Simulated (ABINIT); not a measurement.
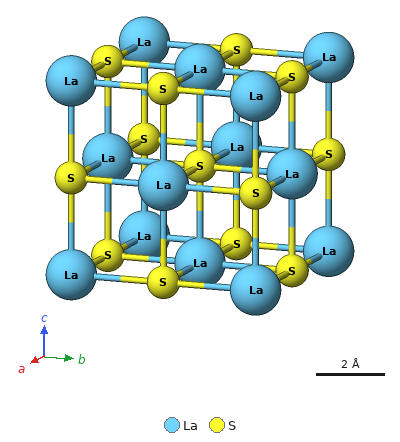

*The structure as given in the input (ball-and-stick view of the cell 4 times as large as that of the calculation, set on its symmetry axes, seen slightly off an axis). An atom can appear more than once, as a periodic image.*

Near neighbours in the periodic cell (some may lie outside the picture): La has 6 S at 2.93 Å; S has 6 La at 2.93 Å.

# LaS: optical-spectrum calculation (part 1 of 2)

The run: optical-spectrum calculation of LaS (2 atoms in the cell). Method and program: Kohn-Sham DFT of a periodic cell, LDA, HGH LDA semicore, no spin polarisation (ABINIT 10.8.3).

The structure derives from an entry of the Crystallography Open Database.

Input
```
ndtset 3

pp_dirpath "./"
pseudos "La_sc.hgh, S.hgh"

acell 7.8223381729 7.8223381729 7.8223381729
rprim
     0.0000000000     0.7071067812     0.7071067812
     0.7071067812     0.0000000000     0.7071067812
     0.7071067812     0.7071067812     0.0000000000
ntypat 2
znucl 57 16
natom 2
typat 1 2
xred
            0.0            0.0            0.0
            1/2            1/2            1/2

ecut 31.0

ngkpt 6 6 6
nshiftk 4
shiftk
     0.5000000000     0.5000000000     0.5000000000
     0.5000000000     0.0000000000     0.0000000000
     0.0000000000     0.5000000000     0.0000000000
     0.0000000000     0.0000000000     0.5000000000
istwfk *1

ixc 7

occopt 3
tsmear 0.00183747

nstep 80

iomode 3
prteig 0
prtebands 0

nband1 16
tolvrs1 1.0e-12
prtden1 1
prtwf1 0
kptopt1 1

iscf2 -3
getden2 1
nband2 20
nbdbuf2 4
tolwfr2 1.0e-12
nstep2 120
prtden2 0
kptopt2 1

optdriver3 8
wfk_task3 "wfk_optics_fullbz"
getwfk3 2
nband3 16
kptopt3 1
prtevk3 1
inclvkb3 2
```

File optic.abi
```
&FILES
 ddkfile_1 = 'runo_DS3_1_EVK.nc',
 ddkfile_2 = 'runo_DS3_2_EVK.nc',
 ddkfile_3 = 'runo_DS3_3_EVK.nc',
 wfkfile = 'runo_DS3_WFK.nc'
/
&PARAMETERS
 broadening = 0.003675,
 domega = 0.002,
 maxomega = 0.8,
 scissor = 0.000000,
 tolerance = 0.002
/
&COMPUTATIONS
 num_lin_comp = 1,
 lin_comp = 11,
 num_nonlin_comp = 0
/
```

Machine: 1 thread of Arm Neoverse V1, 112 GiB of memory available, shared host.

Command:
```bash
abinit run.abi > log 2>&1
optic optic.abi > optic.log 2>&1
```

What the program printed
```
.Version 10.8.3 of ABINIT
 DATASET    1 : space group Fm -3 m (#225); Bravais cF (face-center cubic)
================================================================================
 Values of the parameters that define the memory need for DATASET  1.
     intxc =       0    ionmov =       0      iscf =       7    lmnmax =       7
     lnmax =       7     mgfft =      40  mpssoang =       4    mqgrid =    3001
     natom =       2  nloc_mem =       1    nspden =       1   nspinor =       1
    nsppol =       1      nsym =      48    n1xccc =       0    ntypat =       2
    occopt =       3   xclevel =       1
       mpw =        2809          nfft =       64000          nkpt =          28
================================================================================
================================================================================

 DATASET    2 : space group Fm -3 m (#225); Bravais cF (face-center cubic)
================================================================================
 Values of the parameters that define the memory need for DATASET  2.
     intxc =       0    ionmov =       0      iscf =      -3    lmnmax =       7
     lnmax =       7     mgfft =      40  mpssoang =       4    mqgrid =    3001
     natom =       2  nloc_mem =       1    nspden =       1   nspinor =       1
    nsppol =       1      nsym =      48    n1xccc =       0    ntypat =       2
    occopt =       3   xclevel =       1
       mpw =        2809          nfft =       64000          nkpt =          28
================================================================================
================================================================================

 DATASET    3 : space group Fm -3 m (#225); Bravais cF (face-center cubic)
================================================================================
 Values of the parameters that define the memory need for DATASET  3.
     intxc =       0    ionmov =       0      iscf =       7    lmnmax =       7
     lnmax =       7     mgfft =      40  mpssoang =       4    mqgrid =    3001
     natom =       2  nloc_mem =       1    nspden =       1   nspinor =       1
    nsppol =       1      nsym =      48    n1xccc =       0    ntypat =       2
    occopt =       3   xclevel =       1
       mpw =        2809          nfft =       64000          nkpt =          28
================================================================================
================================================================================

--------------------------------------------------------------------------------
------------- Echo of variables that govern the present computation ------------
--------------------------------------------------------------------------------
 -outvars: echo values of preprocessed input variables --------
            acell      7.8223381729E+00  7.8223381729E+00  7.8223381729E+00 Bohr
              amu      1.38905500E+02  3.20660000E+01
             ecut      3.10000000E+01 Hartree
           getden1          0
           getden2          1
           getden3          0
           getwfk1          0
           getwfk2          0
           getwfk3          2
             iscf1          7
             iscf2         -3
             iscf3          7
              ixc           7
           jdtset        1    2    3
         kptrlatt        6   -6    6     -6    6    6     -6   -6    6
          kptrlen      6.63747404E+01
            natom           2
            nband1         16
            nband2         20
            nband3         16
           nbdbuf1          0
           nbdbuf2          4
           nbdbuf3          0
           ndtset           3
            ngfft          40      40      40
             nkpt          28
            nstep1         80
            nstep2        120
            nstep3         80
             nsym          48
           ntypat           2
           occopt           3
        optdriver1          0
        optdriver2          0
        optdriver3          8
           prtden1          1
           prtden2          0
           prtden3          1
        prtebands           0
           prteig           0
           prtevk1          0
           prtevk2          0
           prtevk3          1
            prtwf1          0
            prtwf2          1
            prtwf3          1
            rprim      0.0000000000E+00  7.0710678120E-01  7.0710678120E-01
                       7.0710678120E-01  0.0000000000E+00  7.0710678120E-01
                       7.0710678120E-01  7.0710678120E-01  0.0000000000E+00
           shiftk      5.00000000E-01  5.00000000E-01  5.00000000E-01
          spgroup         225
           tolvrs1     1.00000000E-12
           tolvrs2     0.00000000E+00
           tolvrs3     0.00000000E+00
           tolwfr1     0.00000000E+00
           tolwfr2     1.00000000E-12
           tolwfr3     0.00000000E+00
           tsmear      1.83747000E-03 Hartree
            typat      1  2
         wfk_task1          0
         wfk_task2          0
         wfk_task3          7
           xangst      0.0000000000E+00  0.0000000000E+00  0.0000000000E+00
                       2.9269999981E+00  2.9269999981E+00  2.9269999981E+00
            xcart      0.0000000000E+00  0.0000000000E+00  0.0000000000E+00
                       5.5312283669E+00  5.5312283669E+00  5.5312283669E+00
             xred      0.0000000000E+00  0.0000000000E+00  0.0000000000E+00
                       5.0000000000E-01  5.0000000000E-01  5.0000000000E-01
            znucl       57.00000   16.00000

================================================================================

 chkinp: Checking input parameters for consistency, jdtset=   1.

 chkinp: Checking input parameters for consistency, jdtset=   2.

 chkinp: Checking input parameters for consistency, jdtset=   3.

================================================================================
== DATASET  1 ==================================================================

--- !DatasetInfo
iteration_state: {dtset: 1, }
dimensions: {natom: 2, nkpt: 28, mband: 16, nsppol: 1, nspinor: 1, nspden: 1, mpw: 2809, }
cutoff_energies: {ecut:  31.0, pawecutdg:  -1.0, }
electrons: {nelect:   1.70000000E+01, charge:   0.00000000E+00, occopt:   3.00000000E+00, tsmear:   1.83747000E-03, }
meta: {optdriver: 0, ionmov: 0, optcell: 0, iscf: 7, paral_kgb: 0, }
...

 Exchange-correlation functional for the present dataset will be:
  LDA: Perdew-Wang 92 LSD fit to Ceperley-Alder data - ixc=7
  J.P.Perdew and Y.Wang, PRB 45, 13244 (1992)

 Real(R)+Recip(G) space primitive vectors, cartesian coordinates (Bohr,Bohr^-1):
 R(1)=  0.0000000  5.5312284  5.5312284  G(1)= -0.0903958  0.0903958  0.0903958
 R(2)=  5.5312284  0.0000000  5.5312284  G(2)=  0.0903958 -0.0903958  0.0903958
 R(3)=  5.5312284  5.5312284  0.0000000  G(3)=  0.0903958  0.0903958 -0.0903958
 Unit cell volume ucvol=  3.3845019E+02 bohr^3
 Angles (23,13,12)=  6.00000000E+01  6.00000000E+01  6.00000000E+01 degrees

 getcut: wavevector=  0.0000  0.0000  0.0000  ngfft=  40  40  40
         ecut(hartree)=     31.000   => boxcut(ratio)=   2.04022

--- Pseudopotential description ------------------------------------------------
- pspini: atom type   1  psp file is ./La_sc.hgh
  57.00000  11.00000     10605                znucl, zion, pspdat
    3    1    3    0      2001   0.00000      pspcod,pspxc,lmax,lloc,mmax,r2well

 pspatm : COMMENT -
  the projectors are not normalized,
  so that the KB energies are not consistent with
  definition in PRB44, 8503 (1991).
  However, this does not influence the results obtained hereafter.

- pspini: atom type   2  psp file is ./S.hgh
  16.00000   6.00000     10605                znucl, zion, pspdat
    3    1    1    0      2001   0.00000      pspcod,pspxc,lmax,lloc,mmax,r2well

 pspatm : COMMENT -
  the projectors are not normalized,
  so that the KB energies are not consistent with
  definition in PRB44, 8503 (1991).
  However, this does not influence the results obtained hereafter.

   9.54207136E+02                                ecore*ucvol(ha*bohr**3)
--------------------------------------------------------------------------------

================================================================================

--- !BeginCycle
iteration_state: {dtset: 1, }
solver: {iscf: 7, nstep: 80, nline: 4, wfoptalg: 0, }
tolerances: {tolvrs: 1.00E-12, }
...

     iter   Etot(hartree)      deltaE(h)  residm     vres2
 ETOT  1  -41.596275159262    -4.160E+01 9.439E-02 4.292E+03
 ETOT  2  -42.092709634923    -4.964E-01 5.390E-02 2.993E+02
 ETOT  3  -42.145197654994    -5.249E-02 6.312E-03 2.280E+01
 ETOT  4  -42.148780488231    -3.583E-03 5.833E-03 1.977E-02
 ETOT  5  -42.148791035446    -1.055E-05 3.553E-03 1.942E-04
 ETOT  6  -42.148791542498    -5.071E-07 3.066E-03 3.422E-05
 ETOT  7  -42.148791587342    -4.484E-08 1.697E-03 9.375E-07
 ETOT  8  -42.148791591329    -3.987E-09 1.156E-03 1.574E-08
 ETOT  9  -42.148791591713    -3.832E-10 6.410E-04 4.016E-09
 ETOT 10  -42.148791591753    -4.081E-11 5.162E-04 1.513E-10
 ETOT 11  -42.148791591760    -6.644E-12 3.659E-04 1.011E-10
 ETOT 12  -42.148791591760    -2.487E-13 4.696E-04 2.766E-11
 ETOT 13  -42.148791591760     1.421E-13 3.113E-04 2.690E-13

 At SCF step   13       vres2   =  2.69E-13 < tolvrs=  1.00E-12 =>converged.

 Cartesian components of stress tensor (hartree/bohr^3)
  sigma(1 1)=  1.20889480E-04  sigma(3 2)=  0.00000000E+00
  sigma(2 2)=  1.20889480E-04  sigma(3 1)=  0.00000000E+00
  sigma(3 3)=  1.20889480E-04  sigma(2 1)=  0.00000000E+00
```
